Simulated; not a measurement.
# Geometry relaxation, with input and output: C3H8OSi

The run: geometry relaxation of C3H8OSi, SMILES C=COC[SiH3]. Method and program: RKS PBE0-D4/def2-TZVP.

The geometry: PBE-D4/def2-SVP start. Figures and captions count atoms from 1; the log counts them from 0 in places.

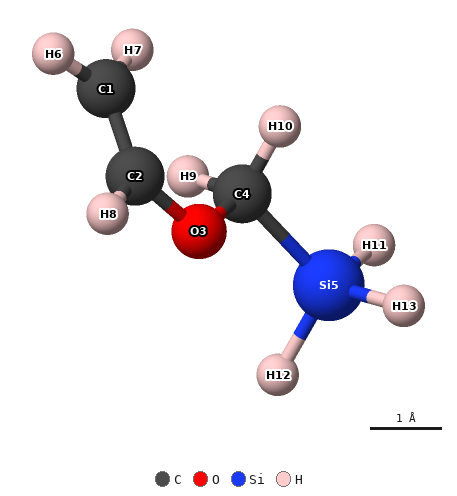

The structure as given in the input (ball-and-stick view, seen at a tilt; atoms are numbered from 1 in the order of the input). Bond lengths as drawn: C–C 1.35 Å, C–H 1.10 to 1.12 Å, C–O 1.36 to 1.43 Å, C–Si 1.91 Å and H–Si 1.50 to 1.51 Å.

## Summary

| quantity | value |
| --- | --- |
| outcome | converged |
| total energy | −13157.7916 eV |
| mean-field energy | −13157.5811 eV |
| dispersion energy | −0.2105 eV |
| SCF solution under orbital rotations | stable |
| largest force (length of the vector) at the end | 0.006 eV/Å |
| dipole moment | 0.77 D |
| hardware | 4 threads of Arm Neoverse V2, 23 GiB of memory available, shared host |
| wall time | 19 s (CPU time 66 s) |
| peak memory | 0.54 GiB |

## Input file
```yaml
crystal:
  periodic: [false, false, false]
  atoms:
    - {symbol: C, position_ang: [-1.868459, 1.497607, 0.048870]}
    - {symbol: C, position_ang: [-1.753818, 0.188289, 0.350812]}
    - {symbol: O, position_ang: [-0.643679, -0.592511, 0.291754]}
    - {symbol: C, position_ang: [0.567657, 0.024346, -0.139255]}
    - {symbol: Si, position_ang: [1.950359, -1.289565, -0.114023]}
    - {symbol: H, position_ang: [-2.849882, 1.979465, 0.153592]}
    - {symbol: H, position_ang: [-1.029625, 2.115716, -0.299454]}
    - {symbol: H, position_ang: [-2.610996, -0.412505, 0.697717]}
    - {symbol: H, position_ang: [0.453589, 0.448671, -1.165905]}
    - {symbol: H, position_ang: [0.835929, 0.880049, 0.526235]}
    - {symbol: H, position_ang: [3.225433, -0.632597, -0.570478]}
    - {symbol: H, position_ang: [1.610155, -2.419404, -1.043718]}
    - {symbol: H, position_ang: [2.133837, -1.822261, 1.278553]}
basis:
  gaussian: {orbitals: def2-TZVP}
hamiltonian: {xc: pbe0, dispersion: d4}
relax: {f_tol: 0.005, max_steps: 150}
```

Launch command:
```bash
dft run in.yaml --threads 4 --pin off --events-out ev --progress --plain --max-ram 10444MiB
```

## The program's output
```
Functional definition: PBE0
  name "PBE0"
  cite "Adamo & Barone, J. Chem. Phys. 110, 6158 (1999) doi:10.1063/1.478522"
  cite "Perdew, Burke & Ernzerhof, Phys. Rev. Lett. 77, 3865 (1996) doi:10.1103/PhysRevLett.77.3865"
  parent pbe
  parameter a = 0.25
  parameter kappa = 0.804
  parameter beta = 0.06672455060314922
  exchange = (1 - a)*pbe_x(kappa = kappa, mu = beta*pi^2/3) + a*exact_x
  correlation = pbe_c(beta = beta)
1311 factors; their error is unknown
mean field evaluation 1: about -13151.1788 eV, gradient 5.3e1 eV
mean field evaluation 2: about -13149.8427 eV, gradient 5.6e1 eV
mean field evaluation 4: about -13157.4735 eV, gradient 3.3e0 eV
mean field evaluation 8: about -13157.4959 eV, gradient 6.9e-2 eV
mean field evaluation 16: about -13157.5245 eV, gradient 5.0e-5 eV
mean field -13157.52450385 eV, -483.5301070261 hartree, gradient 5.0e-5 eV, S^2 0.000000; 0 other end points of the search recorded, 0 dependent functions left out
the calculation of the forces begins
reference -13157.52454027 eV, -483.5301083643 hartree; 24, 24 occupied and 185, 185 virtual orbitals, 1311 factors
relax step   1: F+E_penalty+E_count = -13157.73333290 eV  Δ(F+E_penalty+E_count) = +0.000e0 eV  max|allowed force component| = 5.443e-1 eV/Å  Δτ_max = 0.0000 Å  (27 SCF iters, accepted)
these checks for a lower state are left out or cut short: starts, cluster_reference, orbital_swaps, neighbouring_geometries, increment
1311 factors; their error is unknown
mean field -13157.57736296 eV, -483.5320495627 hartree, gradient 6.4e-6 eV, S^2 0.000000; 0 other end points of the search recorded, 0 dependent functions left out
the calculation of the forces begins
reference -13157.57739913 eV, -483.5320508918 hartree; 24, 24 occupied and 185, 185 virtual orbitals, 1311 factors
relax step   2: F+E_penalty+E_count = -13157.78754199 eV  Δ(F+E_penalty+E_count) = -5.421e-2 eV  max|allowed force component| = 1.578e-1 eV/Å  Δτ_max = 0.0402 Å  (32 SCF iters, accepted)
these checks for a lower state are left out or cut short: starts, cluster_reference, orbital_swaps, neighbouring_geometries, increment
1311 factors; their error is unknown
mean field -13157.58096865 eV, -483.5321820691 hartree, gradient 6.2e-6 eV, S^2 0.000000; 0 other end points of the search recorded, 0 dependent functions left out
the calculation of the forces begins
reference -13157.58100473 eV, -483.5321833950 hartree; 24, 24 occupied and 185, 185 virtual orbitals, 1311 factors
relax step   3: F+E_penalty+E_count = -13157.79150646 eV  Δ(F+E_penalty+E_count) = -3.964e-3 eV  max|allowed force component| = 3.467e-2 eV/Å  Δτ_max = 0.0111 Å  (32 SCF iters, accepted)
these checks for a lower state are left out or cut short: starts, cluster_reference, orbital_swaps, neighbouring_geometries, increment
1311 factors; their error is unknown
mean field evaluation 32: about -13157.5500 eV, gradient 5.2e-1 eV
mean field -13157.58097898 eV, -483.5321824488 hartree, gradient 6.2e-6 eV, S^2 0.000000; 0 other end points of the search recorded, 0 dependent functions left out
the calculation of the forces begins
reference -13157.58101505 eV, -483.5321837745 hartree; 24, 24 occupied and 185, 185 virtual orbitals, 1311 factors
relax step   4: F+E_penalty+E_count = -13157.79155352 eV  Δ(F+E_penalty+E_count) = -4.706e-5 eV  max|allowed force component| = 1.796e-2 eV/Å  Δτ_max = 0.0040 Å  (33 SCF iters, accepted)
these checks for a lower state are left out or cut short: starts, cluster_reference, orbital_swaps, neighbouring_geometries, increment
1311 factors; their error is unknown
mean field -13157.58106827 eV, -483.5321857301 hartree, gradient 6.2e-6 eV, S^2 0.000000; 0 other end points of the search recorded, 0 dependent functions left out
the calculation of the forces begins
reference -13157.58110433 eV, -483.5321870554 hartree; 24, 24 occupied and 185, 185 virtual orbitals, 1311 factors
relax step   5: F+E_penalty+E_count = -13157.79160348 eV  Δ(F+E_penalty+E_count) = -4.996e-5 eV  max|allowed force component| = 4.734e-3 eV/Å  Δτ_max = 0.0049 Å  (32 SCF iters, accepted)
1311 factors; their error is unknown
mean field evaluation 64: about -13157.5811 eV, gradient 1.1e-2 eV
```

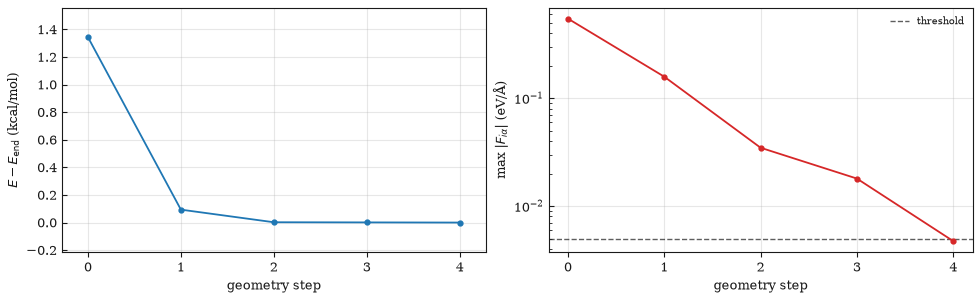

Progress of the relaxation, step by step (the first geometry is step 0 here and step 1 in the log).

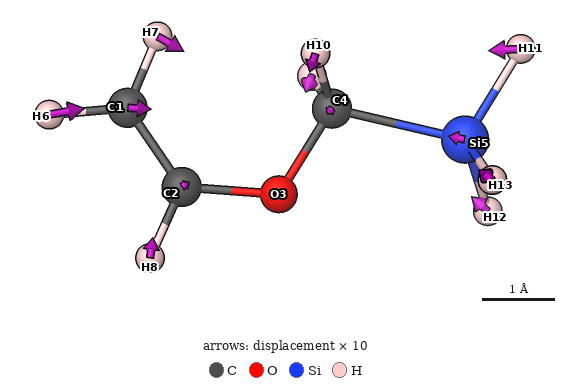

The starting structure with the displacements as pink arrows, magnified 10 times (ball-and-stick view, seen at a tilt). The two geometries are laid on each other by the best rigid fit. The atom that moves furthest after the best rigid fit is H6 (0.052 Å). By element the largest moves are H 0.052 Å, C 0.035 Å, Si 0.025 Å, O 0.004 Å. Among the contacts that change: C1–C2 1.349 → 1.329 Å, C4–Si5 1.908 → 1.888 Å, C4–H10 1.117 → 1.099 Å, Si5–H11 1.505 → 1.487 Å. Over 4 geometry steps the energy falls by 1.34 kcal/mol. Largest force component: 0.54 eV/Å at the start, 0.0047 eV/Å at the end. (Atoms are counted from 1 in the order of the input.)

```
mean field -13157.58106827 eV, -483.5321857301 hartree, gradient 6.2e-6 eV, S^2 0.000000; 1 other end points of the search recorded, 0 dependent functions left out
the calculation of the forces begins
reference -13157.58110433 eV, -483.5321870554 hartree; 24, 24 occupied and 185, 185 virtual orbitals, 1311 factors
Total energy: -13157.79163954 eV, -483.5399240817 hartree
Atom 0 at    -1.840162     1.478095     0.044917 Å, force    -0.000061     0.000301    -0.000100 eV/Å
Atom 1 at    -1.740342     0.188344     0.348405 Å, force     0.002663     0.001231    -0.000791 eV/Å
Atom 2 at    -0.643983    -0.593086     0.296039 Å, force    -0.004599     0.000222     0.000546 eV/Å
Atom 3 at     0.557737     0.021603    -0.133209 Å, force    -0.000874    -0.004734     0.002856 eV/Å
Atom 4 at     1.931990    -1.273006    -0.114738 Å, force     0.002188    -0.001852     0.000068 eV/Å
Atom 5 at    -2.802510     1.960415     0.142619 Å, force     0.000851    -0.000910    -0.000224 eV/Å
Atom 6 at    -1.007803     2.077529    -0.296710 Å, force     0.000752     0.001313    -0.000676 eV/Å
Atom 7 at    -2.592831    -0.389611     0.689148 Å, force     0.001619    -0.002486     0.000188 eV/Å
Atom 8 at     0.435724     0.435317    -1.143605 Å, force    -0.000335     0.003513     0.002028 eV/Å
Atom 9 at     0.814676     0.860870     0.527547 Å, force    -0.000278     0.001808    -0.003639 eV/Å
Atom 10 at     3.184483    -0.611118    -0.567895 Å, force    -0.000324     0.001195    -0.000274 eV/Å
Atom 11 at     1.601237    -2.388220    -1.037192 Å, force    -0.000715     0.000415     0.000676 eV/Å
Atom 12 at     2.122284    -1.801833     1.259373 Å, force    -0.000888    -0.000016    -0.000658 eV/Å
Dipole moment:     0.059251     0.139725    -0.048942 e Å
```

## Trajectory as extended XYZ (Å, eV, eV/Å), 5 frames, from step=1 to step=5
```
13
Properties=species:S:1:pos:R:3:forces:R:3 step=1 energy=-13157.73333
C    -1.8685    1.4976    0.0489    0.0551  -0.5443   0.1223
C    -1.7538    0.1883    0.3508   -0.1189   0.5181  -0.1056
O    -0.6437   -0.5925    0.2918   -0.0797   0.4444  -0.0910
C     0.5677    0.0243   -0.1393    0.0383   0.3312  -0.0903
Si    1.9504   -1.2896   -0.1140   -0.0343   0.0061   0.0042
H    -2.8499    1.9795    0.1536    0.5317  -0.2890  -0.0502
H    -1.0296    2.1157   -0.2995   -0.4376  -0.3589   0.1921
H    -2.6110   -0.4125    0.6977    0.4650   0.3620  -0.1957
H     0.4536    0.4487   -1.1659    0.0044  -0.2485   0.5088
H     0.8359    0.8800    0.5262   -0.1779  -0.4507  -0.2906
H     3.2254   -0.6326   -0.5705   -0.2776  -0.1247   0.0947
H     1.6102   -2.4194   -1.0437    0.0701   0.2389   0.1918
H     2.1338   -1.8223    1.2786   -0.0388   0.1153  -0.2905
13
Properties=species:S:1:pos:R:3:forces:R:3 step=2 energy=-13157.78754
C    -1.8463    1.4813    0.0471    0.0064  -0.0685   0.0168
C    -1.7425    0.1877    0.3480   -0.0033   0.0244  -0.0015
O    -0.6413   -0.5931    0.2922   -0.0460   0.1578  -0.0284
C     0.5611    0.0265   -0.1376    0.0257   0.0517  -0.0188
Si    1.9363   -1.2784   -0.1140   -0.0426   0.0630  -0.0058
H    -2.8138    1.9628    0.1482    0.1452  -0.0704  -0.0160
H    -1.0114    2.0850   -0.2952   -0.1279  -0.0875   0.0490
H    -2.5943   -0.3984    0.6912    0.1190   0.0997  -0.0554
H     0.4387    0.4430   -1.1525    0.0145  -0.0757   0.1560
H     0.8178    0.8709    0.5254   -0.0416  -0.1405  -0.0948
H     3.1954   -0.6203   -0.5672   -0.0571  -0.0346   0.0216
H     1.6005   -2.3969   -1.0368    0.0161   0.0554   0.0453
H     2.1201   -1.8050    1.2660   -0.0085   0.0251  -0.0681
13
Properties=species:S:1:pos:R:3:forces:R:3 step=3 energy=-13157.79151
C    -1.8410    1.4779    0.0470   -0.0014  -0.0001  -0.0028
C    -1.7398    0.1882    0.3488    0.0277  -0.0347  -0.0108
O    -0.6425   -0.5926    0.2935   -0.0013   0.0210  -0.0016
C     0.5589    0.0240   -0.1356    0.0014  -0.0244   0.0070
Si    1.9327   -1.2723   -0.1148   -0.0184   0.0040   0.0025
H    -2.8035    1.9589    0.1461   -0.0073   0.0068   0.0001
H    -1.0096    2.0772   -0.2964    0.0065   0.0103   0.0008
H    -2.5905   -0.3930    0.6878   -0.0087   0.0038   0.0086
H     0.4366    0.4379   -1.1455   -0.0021   0.0046  -0.0085
H     0.8150    0.8630    0.5252    0.0005   0.0093   0.0057
H     3.1892   -0.6175   -0.5668   -0.0031   0.0066  -0.0010
H     1.5980   -2.3877   -1.0352    0.0020  -0.0044  -0.0037
H     2.1170   -1.7989    1.2606    0.0042  -0.0029   0.0037
13
Properties=species:S:1:pos:R:3:forces:R:3 step=4 energy=-13157.79155
C    -1.8407    1.4775    0.0453    0.0003   0.0014   0.0029
C    -1.7397    0.1875    0.3466    0.0135  -0.0096   0.0180
O    -0.6423   -0.5927    0.2934   -0.0063   0.0074  -0.0036
C     0.5588    0.0236   -0.1354   -0.0014  -0.0132   0.0037
Si    1.9316   -1.2729   -0.1144   -0.0008   0.0041  -0.0011
H    -2.8031    1.9589    0.1452   -0.0019   0.0021  -0.0016
H    -1.0083    2.0782   -0.2941   -0.0008   0.0021  -0.0067
H    -2.5899   -0.3922    0.6900   -0.0076   0.0011  -0.0090
H     0.4366    0.4373   -1.1457    0.0006   0.0023  -0.0032
H     0.8146    0.8631    0.5252    0.0017   0.0028   0.0014
H     3.1862   -0.6148   -0.5668    0.0013   0.0018  -0.0007
H     1.5987   -2.3884   -1.0355    0.0003  -0.0011  -0.0005
H     2.1180   -1.7998    1.2608    0.0010  -0.0013   0.0006
13
Properties=species:S:1:pos:R:3:forces:R:3 step=5 energy=-13157.79160
C    -1.8402    1.4781    0.0449   -0.0001   0.0003  -0.0001
C    -1.7403    0.1883    0.3484    0.0027   0.0012  -0.0008
O    -0.6440   -0.5931    0.2960   -0.0046   0.0002   0.0005
C     0.5577    0.0216   -0.1332   -0.0009  -0.0047   0.0029
Si    1.9320   -1.2730   -0.1147    0.0022  -0.0019   0.0001
H    -2.8025    1.9604    0.1426    0.0009  -0.0009  -0.0002
H    -1.0078    2.0775   -0.2967    0.0008   0.0013  -0.0007
H    -2.5928   -0.3896    0.6891    0.0016  -0.0025   0.0002
H     0.4357    0.4353   -1.1436   -0.0003   0.0035   0.0020
H     0.8147    0.8609    0.5275   -0.0003   0.0018  -0.0036
H     3.1845   -0.6111   -0.5679   -0.0003   0.0012  -0.0003
H     1.6012   -2.3882   -1.0372   -0.0007   0.0004   0.0007
H     2.1223   -1.8018    1.2594   -0.0009   0.0000  -0.0007
```

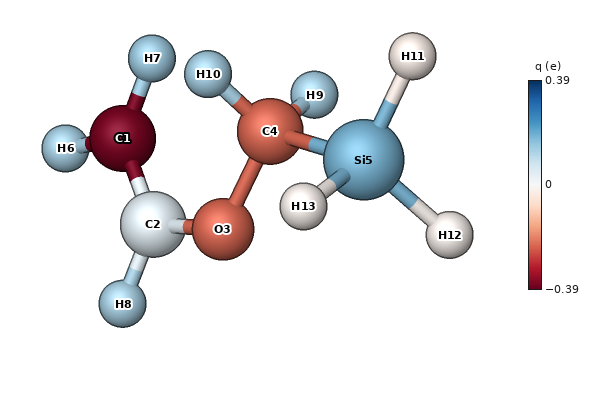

Mulliken charges, as the colour of each atom (ball-and-stick view, seen at a tilt; atoms are numbered from 1 in the order of the input; Mulliken charges depend strongly on the basis). By element: C −0.37 to +0.04, O −0.22, Si +0.18 and H −0.03 to +0.14 e.
